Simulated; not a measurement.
# Optical absorption of RbBr by PBEsol, PBE and r²SCAN

RbBr, cubic, space group Fm3̄m (No. 225); a = 6.854 Å. The same cell was run with PBEsol, PBE and r²SCAN on 8 × 8 × 8 k-points with the bands interpolated in between, for independent particles. The plot shows ε₂.

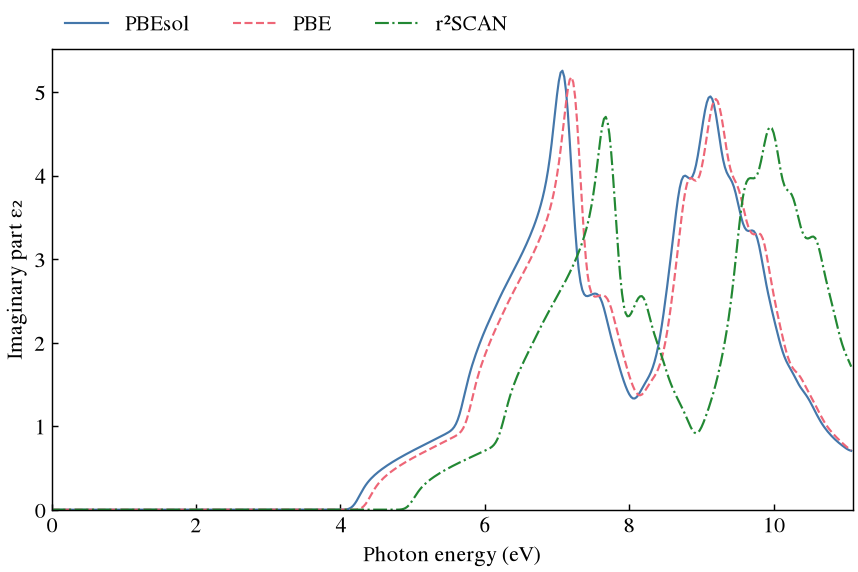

| functional | smallest vertical gap (eV) | ε∞ | one peak of ε₂ (eV) |
| --- | --- | --- | --- |
| PBEsol | 4.21 | 2.87 | 7.1 |
| PBE | 4.36 | 2.82 | 7.2 |
| r²SCAN | 4.97 | 2.64 | 7.7 |

r²SCAN opens the widest vertical gap, 4.97 eV, 0.76 eV more than PBEsol, and has the lowest ε∞. No excitons are included, and in a crystal with so wide a gap they dominate the measured onset. Local fields are left out. All of these functionals as a rule give too small a gap.

Unless a measurement is named, the values are calculated.

Wall times of the underlying runs (SCF, optical response and bands, RbBr, 2 atoms, k-mesh 6×6×6, dense mesh 8×8×8), all on 4 threads of Intel Xeon Platinum 8488C (Sapphire Rapids), shared host:

| level | cutoff | wall time |
| --- | --- | --- |
| PBEsol | 420 eV | 4.9 s |
| r2SCAN | 500 eV | 7.9 s |
| PBE | 420 eV | 4.4 s |
